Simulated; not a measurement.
**Run report: Al2Ga2As4CO, single-point calculation (part 1 of 3)**

- system: Al2Ga2As4CO (slab, 10 atoms in the cell)
- method: DFT, PBE, dispersion d3bj, plane waves, PAW, PAW set soft_1, spin-polarised

The structure derives from a Materials Project entry. Some settings of this run were made unusual or wrong on purpose. Figures and captions count atoms from 1; the log counts them from 0 in places.

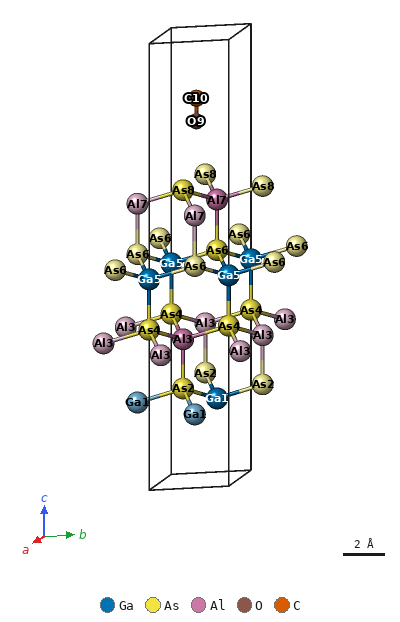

The structure as given in the input (ball-and-stick view of the cell of the calculation, with the vacuum cut short, seen slightly off an axis; neighbours outside the cell are drawn fainter; atoms are numbered from 1 in the order of the input). An atom can appear more than once, as a periodic image.

The input
```yaml
crystal:
  lattice:
    - [4.0106007641, 0.0, 0.0]
    - [-2.005300382, 3.4732821461, 0.0]
    - [0.0, 0.0, 29.2697541615]
  atoms:
    - { symbol: Ga, position: [0.3333333333, 0.6666666667, 0.1366598427] }
    - { symbol: As, position: [0.6666666667, 0.3333333333, 0.1649450296] }
    - { symbol: Al, position: [0.6666666667, 0.3333333333, 0.2487721165] }
    - { symbol: As, position: [0.0, 0.0, 0.276242523] }
    - { symbol: Ga, position: [0.0, 0.0, 0.362241119] }
    - { symbol: As, position: [0.3333333333, 0.6666666667, 0.3892978337] }
    - { symbol: Al, position: [0.3333333333, 0.6666666667, 0.475419795] }
    - { symbol: As, position: [0.6666666667, 0.3333333333, 0.5028998221] }
    - { symbol: O, position: [0.6666666667, 0.5, 0.6190606884] }
    - { symbol: C, position: [0.6666666667, 0.5, 0.6583503932] }
basis:
  ecutwfc: 420
kpoints:
  mp_grid: { grid: [9, 9, 1] }
hamiltonian:
  xc: pbe
  pseudopotentials: { kind: paw, paw: { folder: soft_1 } }
  dispersion: d3bj
scf:
  occupations: { method: gaussian, width: 0.05 }
  max_iter: 60
output:
  forces: true
  eigenvalues: true
efield:
  axis: 3
  dipole_correction: true
  ramp_width: 0.04
magnetization:
  spin_polarized: true
  initial_magnetization: 40
```

Machine: 1 thread of Intel Xeon (Granite Rapids), 32 GiB of memory available, shared host.

Launch command:
```bash
dft run input.yaml --threads 1 --pin off --max-ram 3072MiB --backend cpu --events-out ev --progress --plain --runs-dir out
```

Output
```
Engine: dft, x86_64-unknown-linux-gnu
Pseudopotentials: kind: paw
Pseudopotential: Ga, paw, valence charge 13, recommended cutoff 420 eV (normal), [file]
Pseudopotential: As, paw, valence charge 15, recommended cutoff 420 eV (normal), [file]
Pseudopotential: Al, paw, valence charge 3, recommended cutoff 420 eV (normal), [file]
Pseudopotential: O, paw, valence charge 6, recommended cutoff 420 eV (normal), [file]
Pseudopotential: C, paw, valence charge 4, recommended cutoff 420 eV (normal), [file]
Functional definition: PBE
  parameter kappa = 0.804
  parameter beta = 0.06672455060314922
  exchange = pbe_x(kappa = kappa, mu = beta*pi^2/3)
  correlation = pbe_c(beta = beta)
Crystal: 10 atoms, lattice volume = 407.726 Å³
Basis set: ecut = 420 eV, 8029 PW (Γ), exchange–correlation on 54×54×400 points (8 copies of the dense FFT grid, shifted against one another)
Bands: 86, of which v1, the nominal top of the filled ones, is band 51 counted from 1 (50 counted from 0)
Symmetry: 1 space group operations
k-points: 41 of 81 (time reversal used)
Non-local potential: Ga, projectors of the file, l = 0: 2, l = 1: 2, l = 2: 3, l = 3: 1
Non-local potential: As, projectors of the file, l = 0: 2, l = 1: 2, l = 2: 3, l = 3: 1
Non-local potential: Al, projectors of the file, l = 0: 2, l = 1: 2, l = 2: 1
Non-local potential: O, projectors of the file, l = 0: 2, l = 1: 2, l = 2: 1
Non-local potential: C, projectors of the file, l = 0: 2, l = 1: 2, l = 2: 1
PAW form: soft (Blöchl's): semilocal exchange-correlation on the pseudo side does not see the compensation charge
PAW one-centre angular grid: Ga, 590 points (default); XC on 64 Gauss nodes
PAW one-centre angular grid: As, 590 points (default); XC on 64 Gauss nodes
PAW one-centre angular grid: Al, 110 points (default); XC on 64 Gauss nodes
PAW one-centre angular grid: O, 110 points (default); XC on 64 Gauss nodes
PAW one-centre angular grid: C, 110 points (default); XC on 64 Gauss nodes
Starting moments: Σ|m| = 40 μB on 10 of 10 sites
Initial wavefunctions: pseudopotential atomic-orbital guess
Functional: x = pbe(κ = 0.804, μ = 0.2195149727645171), c = pbe(β = 0.06672455060314922)
```

Cost: the run behind this (10 atoms in its input) needed 5.1 min of wall time on one thread of Intel Xeon 6975P-C (Granite Rapids). The machine was shared, so the time is rough. The program was a development build.
